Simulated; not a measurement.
# LaVO₃: which moments are parallel?

LaVO₃ (space group Pnma, No. 62). Collinear spins, PBEsol+U. Red arrows stand for moments up, blue ones for moments down; the arrows' direction in space is only a way to draw them. Other atoms are drawn small. Thin lines mark a cell that repeats in the calculation.

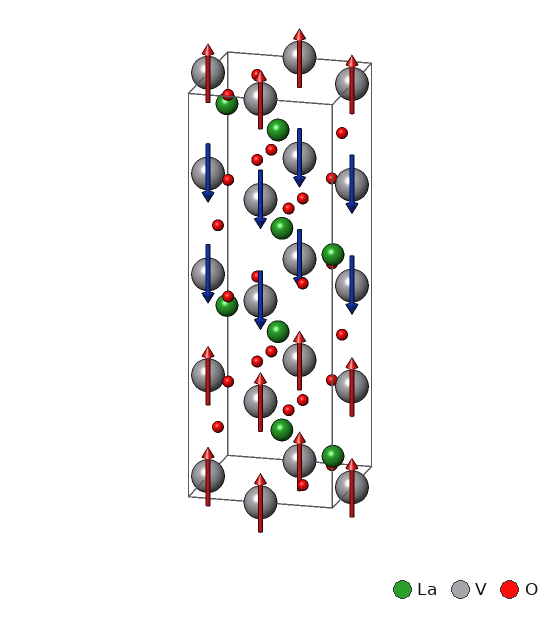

The V atoms carry 1.49 μB each, as the program attributes them to the atoms. Counted once each, as many moments point up as down, so the order is antiferromagnetic; the picture shows some atoms more than once. Seen from any one V atom, of the 6 V at 3.92 Å, 5 are parallel and 1 antiparallel; of the 12 V at 5.55 Å, 8 are parallel and 4 antiparallel; of the 8 V at 6.79 Å, 4 are parallel and 4 antiparallel. One run doesn't tell whether another order has a lower energy.

Cost of the run (SCF, PBEsol+U, spin-polarised, LaVO3, 40 atoms, k-mesh 6×2×6, cutoff 420 eV): 7.4 s of wall time on 1 × NVIDIA GB200 (shared by up to 2 runs) with 32 threads of Arm Neoverse V2, shared host.
